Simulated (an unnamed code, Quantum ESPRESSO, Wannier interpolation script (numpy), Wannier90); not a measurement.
**AgPd: intrinsic spin Hall effect**

Aim: the intrinsic spin Hall conductivity of AgPd and its change with filling.

Main program and level: unnamed code; PBE, plane waves, spinors with spin–orbit coupling; Wannier interpolation.

### 1. The starting structure

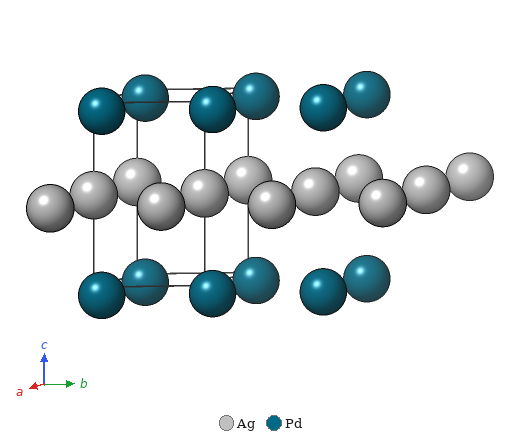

The cell as given, slightly off an axis (silver light grey, palladium blue). 2×3×1 cells are drawn. Some periodic images of atoms are drawn too.

The cell is taken from the Materials Project. The cell comes from a database of computed structures and need not be a phase that has been made.

### 2. SCF on spinors

A spin Hall current needs spin–orbit coupling here, so the states are spinors from the start. The run fixes the density and the energy scale for the windows of the Wannier step. A path through the zone is solved too, as a test for the model.

input.yaml reads:

```yaml
crystal:
  lattice:
    - [2.8140808407, 0.0, 0.0]
    - [-1.4070404204, 2.4370654964, 0.0]
    - [0.0, 0.0, 4.67899081]
  atoms:
    - { symbol: Ag, position: [0.0, 0.0, 0.5] }
    - { symbol: Pd, position: [0.66666667, 0.33333333, 0.0] }
kpoints:
  mp_grid: { grid: [9, 9, 5] }
  band_path:
    path:
      - [0.0, 0.0, 0.0]
      - [0.5, 0.0, 0.0]
      - [0.3333333333, 0.3333333333, 0.0]
      - [0.0, 0.0, 0.0]
      - [0.0, 0.0, 0.5]
      - [0.5, 0.0, 0.5]
    npoints: 15
scf:
  occupations: { method: fermi_dirac, width: 0.05 }
  n_extra_bands: 17
  max_iter: 120
hamiltonian:
  xc: pbe
magnetization:
  noncollinear: true
  spin_orbit: true
output:
  write_bands: true
  eigenvalues: true
checkpoint:
  write: ck
basis:
  ecutwfc: "450 eV"
```

The run is started by

```
dft run input.yaml --threads 2 --pin off --max-ram 6144MiB --backend cpu --events-out ev --progress --plain --runs-dir out
```

Numbers of over 12 decimals in the logs are rounded to 6 here.

Output:

```text
scf.n_extra_bands = 17 over 37 filled bands (N_el = 37.0): the run solves 54 bands
Engine: dft, aarch64-unknown-linux-gnu
Pseudopotentials: kind: paw_fr
Pseudopotential: Ag, paw_fr, valence charge 19, recommended cutoff 420 eV (normal), Ag.paw#standard-fr
Pseudopotential: Pd, paw_fr, valence charge 18, recommended cutoff 420 eV (normal), Pd.paw#standard-fr
Functional definition: PBE
  parameter kappa = 0.804
  parameter beta = 0.066725
  exchange = pbe_x(kappa = kappa, mu = beta*pi^2/3)
  correlation = pbe_c(beta = beta)
non-collinear run that drives no moment, with spin-orbit: no starting moment large enough to seed its density (crystal.atoms[].spin), no starting occupations that ask for one, no magnetisation constraint and no magnetic field, so the semilocal B_xc is pinned to zero
Crystal: 2 atoms, lattice volume = 32.089 Å³
Basis set: ecut = 450 eV, 701 PW (Γ)
Bands: 54, of which v1, the nominal top of the filled ones, is band 37 counted from 1 (36 counted from 0)
Symmetry: 12 space group operations + 12 with time reversal
Magnetic group: BNS 187.210 (UNI 1440), of the structure as read, at distance tolerance 3.2e-5 Å
k-points: 36 of 405 (time reversal used)
Projection manifold: j_resolved (fully-relativistic pseudo-atomic orbitals)
Non-local potential: Ag, projectors of the file, l = 0: 3, l = 1: 4, l = 2: 4, l = 3: 2
Non-local potential: Pd, projectors of the file, l = 0: 2, l = 1: 4, l = 2: 4, l = 3: 2
PAW form: soft (Blöchl's): semilocal exchange-correlation on the pseudo side does not see the compensation charge
PAW one-centre angular grid: Ag, 590 points (default); XC on 96 Gauss nodes
PAW one-centre angular grid: Pd, 590 points (default); XC on 64 Gauss nodes
Initial density: superposition of atomic densities (chi_scale 0.1, normalization cell, long waves kept (reshape's long-wave potential 0.00 eV rms))
Initial wavefunctions: pseudopotential atomic-orbital guess
Functional: x = pbe(κ = 0.804, μ = 0.219515), c = pbe(β = 0.066725)
SCF iter   1: F=—  HF=-14571.310033 eV  |F-HF|=—  |Δ(HF+E_count)|=         —  Δρ=2.08e-1  dr2=2.20e1  dr2_m=0.00e0 (ungated)  ethr=3.10e-3  |M|=0.00e0 ∫|m|=0.00e0 μB  |m|>n=0.0e0 m-floor=0.0e0 τ_xc=0.0e0  β_m=0.30  ⟨swp⟩=6.9  Hψ=9054  notcnv=0  defer=165
preconditioner: auto → Kerker (q_TF=auto, 2.794 Å⁻¹)  [metal: Δε(μ)=0.006 eV  Ē_g=14.845 eV  σ=0.050 eV  W_gap=0.03  n_scr=10 (ndim 8)  ℏωp=30.0 eV  f_vac=0.000  D(μ)=1.91/eV (n_scr^D=22)]
spin=Noncollinear: Kerker preconditioning applied to the charge; magnetization (m_x, m_y, m_z) channels mix plain (no charge-response kernel on spin).
SCF iter   2: F=—  HF=-14568.507989 eV  |F-HF|=—  |Δ(HF+E_count)|=    2.80e0  Δρ=7.75e-2  dr2=3.47e0  dr2_m=0.00e0 (ungated)  ethr=3.10e-3  |M|=0.00e0 ∫|m|=0.00e0 μB  |m|>n=0.0e0 m-floor=0.0e0 τ_xc=0.0e0  β_m=0.38  ⟨swp⟩=2.5  Hψ=3547  notcnv=0  defer=354
SCF iter   3: F=—  HF=-14567.989179 eV  |F-HF|=—  |Δ(HF+E_count)|=   5.19e-1  Δρ=2.79e-2  dr2=2.81e-1  dr2_m=0.00e0 (ungated)  ethr=3.10e-3  |M|=0.00e0 ∫|m|=0.00e0 μB  |m|>n=0.0e0 m-floor=0.0e0 τ_xc=0.0e0  β_m=0.63  ⟨swp⟩=2.0  Hψ=2704  notcnv=0  defer=370
SCF iter   4: F=—  HF=-14567.946865 eV  |F-HF|=—  |Δ(HF+E_count)|=   4.23e-2  Δρ=7.52e-3  dr2=1.89e-2  dr2_m=0.00e0 (ungated)  ethr=7.60e-4  |M|=0.00e0 ∫|m|=0.00e0 μB  |m|>n=0.0e0 m-floor=0.0e0 τ_xc=0.0e0  β_m=0.65  ⟨swp⟩=2.9  Hψ=3314  notcnv=0  defer=374
SCF iter   5: F=—  HF=-14567.943307 eV  |F-HF|=—  |Δ(HF+E_count)|=   3.56e-3  Δρ=3.15e-3  dr2=3.52e-3  dr2_m=0.00e0 (ungated)  ethr=5.11e-5  |M|=0.00e0 ∫|m|=0.00e0 μB  |m|>n=0.0e0 m-floor=0.0e0 τ_xc=0.0e0  β_m=0.82  ⟨swp⟩=2.4  Hψ=2267  notcnv=0  defer=374
SCF iter   6: F=—  HF=-14567.942672 eV  |F-HF|=—  |Δ(HF+E_count)|=   6.35e-4  Δρ=1.43e-3  dr2=8.92e-4  dr2_m=0.00e0 (ungated)  ethr=9.52e-6  |M|=0.00e0 ∫|m|=0.00e0 μB  |m|>n=0.0e0 m-floor=0.0e0 τ_xc=0.0e0  β_m=0.90  ⟨swp⟩=2.4  Hψ=2368  notcnv=0  defer=374
SCF iter   7: F=—  HF=-14567.942524 eV  |F-HF|=—  |Δ(HF+E_count)|=   1.48e-4  Δρ=3.41e-4  dr2=7.64e-5  dr2_m=0.00e0 (ungated)  ethr=2.41e-6  |M|=0.00e0 ∫|m|=0.00e0 μB  |m|>n=0.0e0 m-floor=0.0e0 τ_xc=0.0e0  β_m=0.91  ⟨swp⟩=1.0  Hψ=1572  notcnv=0  defer=374
SCF iter   8: F=—  HF=-14567.942510 eV  |F-HF|=—  |Δ(HF+E_count)|=   1.45e-5  Δρ=9.91e-5  dr2=2.30e-6  dr2_m=0.00e0 (ungated)  ethr=2.07e-7  |M|=0.00e0 ∫|m|=0.00e0 μB  |m|>n=0.0e0 m-floor=0.0e0 τ_xc=0.0e0  β_m=0.95  ⟨swp⟩=2.5  Hψ=2568  notcnv=0  defer=374
SCF iter   9: F=—  HF=-14567.942510 eV  |F-HF|=—  |Δ(HF+E_count)|=   3.07e-7  Δρ=2.47e-5  dr2=1.62e-7  dr2_m=0.00e0 (ungated)  ethr=6.22e-9  |M|=0.00e0 ∫|m|=0.00e0 μB  |m|>n=0.0e0 m-floor=0.0e0 τ_xc=0.0e0  β_m=0.98  ⟨swp⟩=2.1  Hψ=2512  notcnv=0  defer=374
SCF iter  10: F=-14567.942510 eV  HF=-14567.942510 eV  |F-HF|=8.80e-10  |Δ(HF+E_count)|=   2.49e-9  Δρ=4.42e-6  dr2=5.90e-9  dr2_m=0.00e0 (ungated)  ethr=2.70e-10  |M|=0.00e0 ∫|m|=0.00e0 μB  |m|>n=0.0e0 m-floor=0.0e0 τ_xc=0.0e0  ⟨swp⟩=8.8  Hψ=7685  notcnv=0
SCF 1 converged in 10 iterations: F = -14567.942510 eV  dr2 = 5.90e-9
  greatest PAW one-centre occupation: 1.000 electrons in one spin orbital (limit 2), on the Ag atom at site 0 (counted from 0), in its partial waves of l = 0
NSCF: frozen V_eff on 76 k-points
SCF converged after 10 iterations
Magnetization: |M| = 0.0000 μB,  M = (+0.0000, +0.0000, +0.0000) μB
Absolute magnetization: 0.0000 μB (∫|m|)
  site 0: m = (+0.0000, +0.0000, +0.0000) μB, |m| = 0.0000 μB  (R = 1.16 Å)
  site 1: m = (+0.0000, +0.0000, +0.0000) μB, |m| = 0.0000 μB  (R = 1.16 Å)
Free energy (F): -14567.942510 eV
Harris-Foulkes:  -14567.942510 eV  (|F-HF|=8.80e-10)
Internal energy: -14567.935075 eV  (E = F + TS)
E sigma→0 (E₀):  -14567.938792 eV
Entropy (-TS):   -0.007435 eV (-3.718 meV/atom)
Fermi energy:    18.053963 eV
--- Per-component energies (eV) ---
  E_band       = -378.633580
  E_kinetic    = 1042.082203
  E_local      = -3973.337011  (includes V_loc(G=0)·N_el)
  E_nonlocal   = 294.694327
  E_hartree    = 1722.546245
  E_xc         = -353.811253
  E_vxc        = -446.886959  (∫ρ·V_xc dr)
  E_paw        = -7655.393223  (= ΣΔE_a)
  E_vpaw       = -740.277590  (= ΣTr[D̂ρ^β])
  E_aug_tail   = 0.000332  (compensation charges beyond the density's cutoff)
  E_ewald      = -5644.716695
  E_smearing   = -0.007435  (= −TS)
  E_closure    = 0.000000  (closes the sum)
  Σ components = -14567.942510   (vs F -14567.942510, Δ=0.00e0)
--- Band table (eV; the first three rows and the last of 36) ---
  k-point 0: bands = [... 33 lower, 15.9749, 17.2343, 17.2343, 17.4649, 17.4649, 18.3968, 18.3968, 23.3897, ... 13 higher]
  k-point 1: bands = [... 33 lower, 16.0470, 17.0156, 17.0156, 17.2841, 17.2841, 17.4365, 17.4575, 25.2679, ... 13 higher]
  k-point 2: bands = [... 33 lower, 15.9318, 16.1830, 16.1830, 17.2143, 17.2143, 17.3984, 17.4131, 28.7320, ... 13 higher]
  k-point 35: bands = [... 33 lower, 16.5412, 17.3056, 17.3376, 23.0978, 23.2360, 23.9508, 24.0026, 24.4270, ... 13 higher]
```

Run time: 20 s. Hardware: 2 threads of Arm Neoverse V1, shared host; peak memory 0.47 GiB.

In the SCF lines HF is the Harris–Foulkes energy and dr2 the Hartree energy of the density residual, in eV; the loop may stop once dr2 is under the threshold and the program's other checks hold. Hψ counts applications of the Hamiltonian.

This step gave:

```
Fermi energy : 18.05 eV
```

The run, held to time reversal, converged; its Fermi energy lies at 18.05 eV on this program's zero.

### 3. The Wannier set

Hall sums need up to millions of k-points, far too many to solve directly. Wannier functions carry the Hamiltonian from a coarse mesh to any point. States in the frozen window are kept exactly on the mesh, and the wide outer window gives the s and p orbitals states to project on.

Trial orbitals: Ag 5s, Ag 5p, Ag 4d, Pd 5s, Pd 5p and Pd 4d (36 spinor functions). The windows are counted from the Fermi energy of the run before: outer to 39.1 eV above it, frozen to 3.0 eV.

input.yaml, the sections that differ from step 2:

```yaml
kpoints:
  mp_grid: { grid: [9, 9, 5] }
checkpoint:
  read: ck
output:
  wannier:
    kmesh: [6, 6, 3]
    projections:
      - { species: Ag, l: s, shell: 5 }
      - { species: Ag, l: p, shell: 5 }
      - { species: Ag, l: d, shell: 4 }
      - { species: Pd, l: s, shell: 5 }
      - { species: Pd, l: p, shell: 5 }
      - { species: Pd, l: d, shell: 4 }
    seedname: w
    disentanglement: { window: [10.65, 57.16], frozen_window: [10.65, 21.05] }
# crystal, scf, hamiltonian, magnetization, basis: as in step 2
```

Output:

```text
Ag: the file doesn't list 5p, so it is added from the neutral free atom; the dataset's partial waves leave at most 1.1e-2 of an orbital's norm unspanned inside its sphere
Pd: the file doesn't list 5s, so it is added from the neutral free atom; the dataset's partial waves leave at most 7.1e-5 of an orbital's norm unspanned inside its sphere
Pd: the file doesn't list 5p, so it is added from the neutral free atom; the dataset's partial waves leave at most 3.7e-4 of an orbital's norm unspanned inside its sphere
[...]
Crystal: 2 atoms, lattice volume = 32.089 Å³
Basis set: ecut = 450 eV, 701 PW (Γ)
Bands: 54, of which v1, the nominal top of the filled ones, is band 37 counted from 1 (36 counted from 0)
Symmetry: 12 space group operations + 12 with time reversal
[...]
k-points: 36 of 405 (time reversal used)
Projection manifold: j_resolved (fully-relativistic pseudo-atomic orbitals)
[...]
Stability of the state it starts from, as read at its close in the noncollinear treatment: not read negative (Ritz values of 1 − χ₀K, real part plus size of imaginary part, from 0.96 to 1.1, by its mixing steps under the symmetry group of the SCF that read it)
[...]
iter 1 solved again at ethr=5.78e-6 eV; its pass at ethr=3.10e-3 eV (dr2=2.14e-3 eV) is discarded
SCF iter   1: F=—  HF=-14567.942520 eV  |F-HF|=—  |Δ(HF+E_count)|=         —  Δρ=5.41e-6  dr2=7.15e-9  dr2_m=0.00e0 (ungated)  ethr=5.78e-6  |M|=0.00e0 ∫|m|=0.00e0 μB  |m|>n=0.0e0 m-floor=0.0e0 τ_xc=0.0e0  β_m=0.30  ⟨swp⟩=3.4  Hψ=12680  notcnv=0  defer=2
eigensolver tolerance schedule: the retry pair's looser diagonalisation over-reported the residual by 298804.41 of it (diagonalisation noise at an unbounded share of the residual, at the tolerance the schedule requests for it); recorded, not acted on — ethr = c·dr2/N_el stays at c = 1.0e-1
[...]
SCF iter   2: F=—  HF=-14567.942510 eV  |F-HF|=—  |Δ(HF+E_count)|=   1.05e-5  Δρ=3.72e-6  dr2=3.95e-9  dr2_m=0.00e0 (ungated)  ethr=1.93e-11  |M|=0.00e0 ∫|m|=0.00e0 μB  |m|>n=0.0e0 m-floor=0.0e0 τ_xc=0.0e0  β_m=0.40  ⟨swp⟩=6.9  Hψ=7972  notcnv=0
SCF iter   3: F=-14567.942510 eV  HF=-14567.942510 eV  |F-HF|=5.97e-10  |Δ(HF+E_count)|=  4.84e-10  Δρ=2.77e-6  dr2=2.23e-9  dr2_m=0.00e0 (ungated)  ethr=1.07e-11  |M|=0.00e0 ∫|m|=0.00e0 μB  |m|>n=0.0e0 m-floor=0.0e0 τ_xc=0.0e0  ⟨swp⟩=1.0  Hψ=4053  notcnv=0
SCF 1 converged in 3 iterations: F = -14567.942510 eV  dr2 = 2.23e-9
[...]
NSCF: frozen V_eff on 18 k-points
the Wannier pass solved 18 of the 108 points of its mesh, and has the states at the others by symmetry: states obtained by the crystal's operations at points that were solved too leave a residual of 4.59e-13 eV (read by the count's bands and the next), within 8.33e-6 eV
[...]
SCF converged after 3 iterations
Magnetization: |M| = 0.0000 μB,  M = (+0.0000, +0.0000, +0.0000) μB
Absolute magnetization: 0.0000 μB (∫|m|)
  site 0: m = (+0.0000, +0.0000, +0.0000) μB, |m| = 0.0000 μB  (R = 1.16 Å)
  site 1: m = (+0.0000, +0.0000, +0.0000) μB, |m| = 0.0000 μB  (R = 1.16 Å)
Free energy (F): -14567.942510 eV
[...]
Internal energy: -14567.935075 eV  (E = F + TS)
E sigma→0 (E₀):  -14567.938792 eV
Entropy (-TS):   -0.007435 eV (-3.718 meV/atom)
Fermi energy:    18.053955 eV
[...]
--- Band table (eV; the first three rows and the last of 36) ---
  k-point 0: bands = [... 33 lower, 15.9749, 17.2343, 17.2343, 17.4649, 17.4649, 18.3968, 18.3968, 23.3897, ... 13 higher]
  k-point 1: bands = [... 33 lower, 16.0470, 17.0156, 17.0156, 17.2841, 17.2841, 17.4365, 17.4575, 25.2679, ... 13 higher]
  k-point 2: bands = [... 33 lower, 15.9318, 16.1830, 16.1830, 17.2143, 17.2143, 17.3984, 17.4131, 28.7320, ... 13 higher]
  k-point 35: bands = [... 33 lower, 16.5412, 17.3056, 17.3376, 23.0978, 23.2360, 23.9508, 24.0026, 24.4270, ... 13 higher]
```

Wall time 46 s (2 threads); peak memory 0.93 GiB.

The run wrote the overlaps, projections and energies for the next step.

(Part 1 of 2 ends here.)

[Logs and program files are shortened in this print: banners, set-up blocks, solver, clock and traceback lines can be left out without a mark of their own.]

[Logs are printed without paths, hosts, clocks, repeated set-up lines and the standing remarks that a program may print on its own settings, such as how far it seeks lower states.]

[Hosts, paths, dates, database ids (printed as entryN), source tags and the programs' standing remarks are cut or masked in the printed files.]

[Where a cell is said to come from a database of computed structures, the database is the Materials Project.]

[Lattice constants of own cells that a recipe calls measured were typed without a cited source.]

[This study's Quantum ESPRESSO runs used version 7.5.]
